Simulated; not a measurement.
# Run report: Y, single-point calculation

The run: single-point calculation of Y (I4/mmm, 1 atom in the cell). Method and program: DFT r2SCAN, scalar-relativistic, plane waves, PAW, no spin polarisation.

The structure derives from an entry of the Crystallography Open Database. It belongs to a series of runs on one base structure; here: strain +0.050 along x and y, +0.025 along z, atoms carried along.

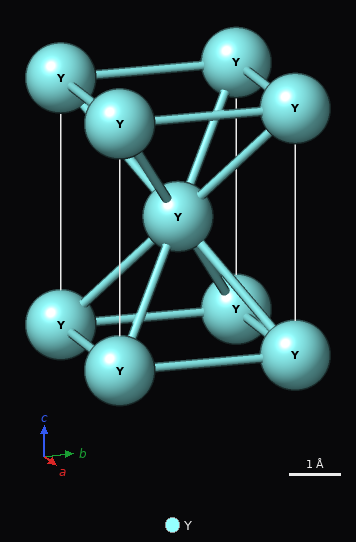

**Figure 1.** The input geometry (ball-and-stick view of the cell 2 times as large as that of the calculation, set on its symmetry axes, seen slightly off an axis). An atom can appear more than once, as a periodic image.

### The input
```yaml
crystal:
  lattice:
    - [0.0, 2.60925, 2.547125]
    - [2.60925, 0.0, 2.547125]
    - [2.60925, 2.60925, 0.0]
  atoms:
    - { symbol: "Y", position: [0.0, 0.0, 0.0] }
basis:
  ecutwfc: 500
kpoints:
  mp_grid: { grid: [16, 16, 16] }
hamiltonian:
  xc: r2scan
scf:
  occupations: { method: gaussian, width: 0.15 }
output:
  forces: true
  stress: true
  eigenvalues: true
  write_density: true
  write_potential: true
  elf: true
  volumetric_format: npy
```

Run as:
```bash
dft run input.yaml --threads 1 --pin off --max-ram 2560MiB --backend cpu --events-out ev --progress --plain --runs-dir out
```

### Output
```
Engine: dft, aarch64-unknown-linux-gnu
Pseudopotentials: kind: paw
Pseudopotential: Y, paw, valence charge 11, recommended cutoff 500 eV (meta_gga), Y.paw
Functional definition: r2SCAN
  parameter k0 = 0.174
  parameter k1 = 0.065
  parameter a1 = 4.9479
  exchange = r2scan_x(k0 = k0, k1 = k1, a1 = a1)
  correlation = r2scan_c
Crystal: 1 atoms, lattice volume = 34.683 Å³
Basis set: ecut = 500 eV, 893 PW (Γ), exchange–correlation on 108×108×108 points (64 copies of the dense FFT grid, shifted against one another)
Bands: 10, of which v1, the nominal top of the filled ones, is band 6 counted from 1 (5 counted from 0)
Symmetry: 16 space group operations
Space group: I4/mmm (ITA 139), of the structure as read, at distance tolerance 3.3e-5 Å
k-points: 349 of 4096
Non-local potential: Y, projectors of the file, l = 0: 3, l = 1: 2, l = 2: 2, l = 3: 1
PAW form: soft (Blöchl's): semilocal exchange-correlation on the pseudo side does not see the compensation charge
PAW frozen core: Y, regenerated for the run's functional (the file was generated under x = pbe(κ = 0.804, μ = 0.2195149727645171), c = pbe(β = 0.06672455060314922))
PAW one-centre angular grid: Y, 590 points (default); XC on 160 Gauss nodes
Initial density: superposition of atomic densities (neutral atoms: chi_scale 0, normalization atom), corrected by the library's trained network
Initial wavefunctions: pseudopotential atomic-orbital guess
Functional: x = r2scan, c = r2scan; τ floored in thin density (d = 2e-4 eV/Å³)
SCF iter   1: F=—  HF=-3859.640250 eV  |F-HF|=—  |Δ(HF+E_count)|=         —  Δρ=4.54e-3  dr2=4.90e-3  dr2_τ=1.35e-3  ethr=1.77e-3  ⟨swp⟩=4.9  Hψ=19575  notcnv=0
preconditioner: auto → none  [metal: Δε(μ)=0.005 eV  Ē_g=4.557 eV  σ=0.150 eV  W_gap=0.02  n_scr=8 (ndim 8)  ℏωp=10.9 eV  f_vac=0.000  D(μ)=1.78/eV (n_scr^D=14)  sad-step TF]
SCF iter   2: F=—  HF=-3859.660231 eV  |F-HF|=—  |Δ(HF+E_count)|=   2.00e-2  Δρ=2.82e-3  dr2=2.01e-3  dr2_τ=8.01e-5  ethr=4.45e-5  ⟨swp⟩=2.5  Hψ=9114  notcnv=0  defer=2
SCF iter   3: F=—  HF=-3859.661006 eV  |F-HF|=—  |Δ(HF+E_count)|=   7.75e-4  Δρ=2.47e-4  dr2=2.22e-5  dr2_τ=7.26e-6  ethr=1.82e-5  ⟨swp⟩=2.0  Hψ=4982  notcnv=0  defer=2
SCF iter   4: F=—  HF=-3859.661073 eV  |F-HF|=—  |Δ(HF+E_count)|=   6.66e-5  Δρ=1.03e-4  dr2=2.50e-6  dr2_τ=2.59e-7  ethr=2.02e-7  ⟨swp⟩=2.0  Hψ=5422  notcnv=0  defer=2
iter 5 did not close the SCF: its close was put off for the readings that it lacked (scf_convergence_deferred on its scf_iter line)
SCF iter   5: F=-3859.661077 eV  HF=-3859.661076 eV  |F-HF|=1.44e-7  |Δ(HF+E_count)|=   3.69e-6  Δρ=1.51e-5  dr2=5.29e-8  dr2_τ=4.76e-9  ethr=2.27e-8  ⟨swp⟩=2.7  Hψ=5357  notcnv=0  defer=2
SCF iter   6: F=-3859.661077 eV  HF=-3859.661077 eV  |F-HF|=1.52e-8  |Δ(HF+E_count)|=   1.44e-7  Δρ=5.61e-6  dr2=7.31e-9  dr2_τ=2.43e-10  ethr=4.81e-10  ⟨swp⟩=6.1  Hψ=18430  notcnv=0
SCF 1 converged in 6 iterations: F = -3859.661077 eV  dr2 = 7.31e-9
  greatest PAW one-centre occupation: 0.996 electrons in one spin orbital (limit 2), on the Y atom at site 0 (counted from 0), in its partial waves of l = 0
```

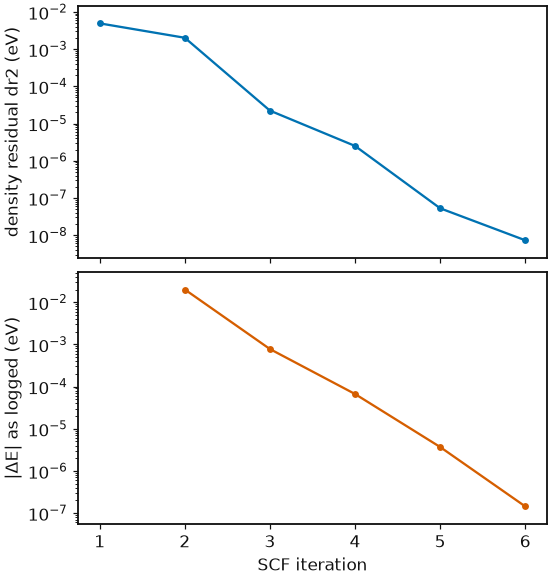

**Figure 2.** Convergence of the self-consistent field: density residual dr2 and size of the energy change against the SCF iteration. The residual falls at every step.

```
SCF converged after 6 iterations
Free energy (F): -3859.661077 eV
Harris-Foulkes:  -3859.661077 eV  (|F-HF|=1.52e-8)
Internal energy: -3859.640769 eV  (E = F + TS)
E sigma→0 (E₀):  -3859.650923 eV
Entropy (-TS):   -0.020307 eV (-20.307 meV/atom)
Fermi energy:    8.826159 eV
--- Per-component energies (eV) ---
  E_band       = -137.390848
  E_kinetic    = 303.022657
  E_local      = -632.259007  (includes V_loc(G=0)·N_el)
  E_nonlocal   = 49.802314
  E_hartree    = 200.006532
  E_xc         = -166.887789
  E_vxc        = -220.526900  (∫ρ·V_xc dr)
  E_paw        = -2841.605833  (= ΣΔE_a)
  E_vpaw       = -49.551287  (= ΣTr[D̂ρ^β])
  E_aug_tail   = 0.000003  (compensation charges beyond the density's cutoff)
  E_vtau       = 12.108274  (kinetic-family band-sum trace: ∫τ·v_τ [+ j·A + Jᵃ·Aᵃ] dr)
  E_ewald      = -771.565693
  E_core_change = -0.153953  (= ΣΔE_core)
  E_smearing   = -0.020307  (= −TS)
  E_closure    = 0.000000  (closes the sum)
  Σ components = -3859.661077   (vs F -3859.661077, Δ=0.00e0)
--- Forces (eV/Å), atoms counted from 1 ---
  atom   1  Y     -0.00000000    -0.00000000     0.00000000
  max |Σ_I F_I| component: 8.74e-32 eV/Å
--- Stress (GPa, compression-positive) ---
       -1.629489      -0.000000      -0.000000
       -0.000000      -1.629489       0.000000
        0.000000       0.000000      -1.238112
  P = ⅓ Tr σ = -1.4990 GPa (-14.990 kbar)
--- Band table (eV; the first three rows and the last of 349) ---
  k-point 0: bands = ["-35.5382", "-14.6123", "-14.6083", "-14.6083", "3.9093", "10.7338", "10.7338", "10.9039", "12.6412", "12.8872"]
  k-point 1: bands = ["-35.5361", "-14.6292", "-14.6128", "-14.6110", "4.0045", "10.6506", "10.7778", "10.9152", "12.5942", "12.8309"]
  k-point 2: bands = ["-35.5303", "-14.6834", "-14.6190", "-14.6187", "4.2823", "10.3665", "10.8847", "11.0135", "12.4999", "12.7058"]
  k-point 348: bands = ["-35.4635", "-15.0648", "-14.7916", "-14.7916", "7.1782", "8.0398", "10.8293", "14.1365", "14.4871", "14.4871"]
```

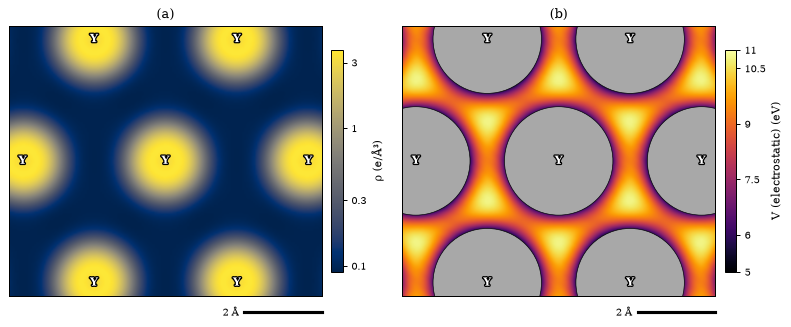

**Figure 3.** (a) valence pseudo-density; (b) electrostatic potential energy of an electron on the (101) plane of the conventional cell. Grey discs, where drawn, cover atomic cores. Atoms in the plane: Y. Y–Y (3.65 Å): the density is about 0.09 e/Å³ at the midpoint. Y–Y (3.69 Å): ρ is about 0.09 e/Å³ halfway. Away from the nuclei the density in this plane falls to 0.09 e/Å³ at its lowest. Outside the cores the potential energy rises away from the atoms and is highest about 2.1 Å from the nearest atoms; outside the discs it spans about 5 eV, and its zero is arbitrary. In a PAW calculation such maps are meaningful between the atoms, not at the nuclei.

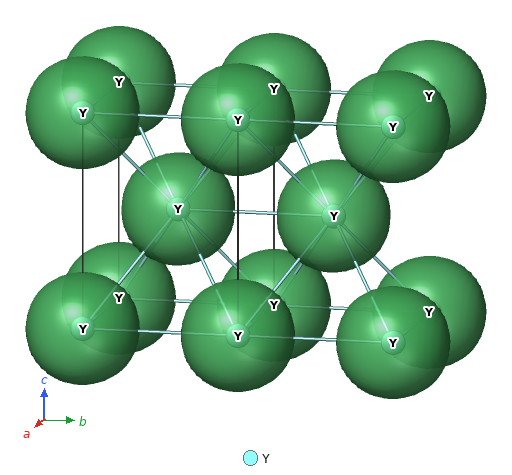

**Figure 4.** Isosurface of the valence pseudo-density at 0.15 e/Å³ (green), seen slightly off an axis. Sticks mark near contacts. The outline is the cell set on symmetry axes. At this value the density breaks into separate islands; it holds about 75 % of the electrons treated as valence (semicore included). It is pinched off along the Y–Y (3.65 Å) and Y–Y (3.69 Å) contacts. On the grid the lowest density along these lines, outside the cores, is 0.09 e/Å³ (Y–Y, 3.65 Å) and 0.09 e/Å³ (Y–Y, 3.69 Å).

### Summary

- outcome: converged
- space group (tolerance 0.01 Å): I4/mmm (139)
- electrons treated: 11
- free energy: −3859.6611 eV
- Fermi energy: 8.826 eV
- gap on the k-point mesh: none (metallic)
- pressure: −1.50 GPa
- largest force (length of the vector): under 0.001 eV/Å
- hardware: 1 thread of Arm Neoverse V1, 24 GiB of memory available, shared host
- wall time: 20 s
- peak memory: 0.48 GiB
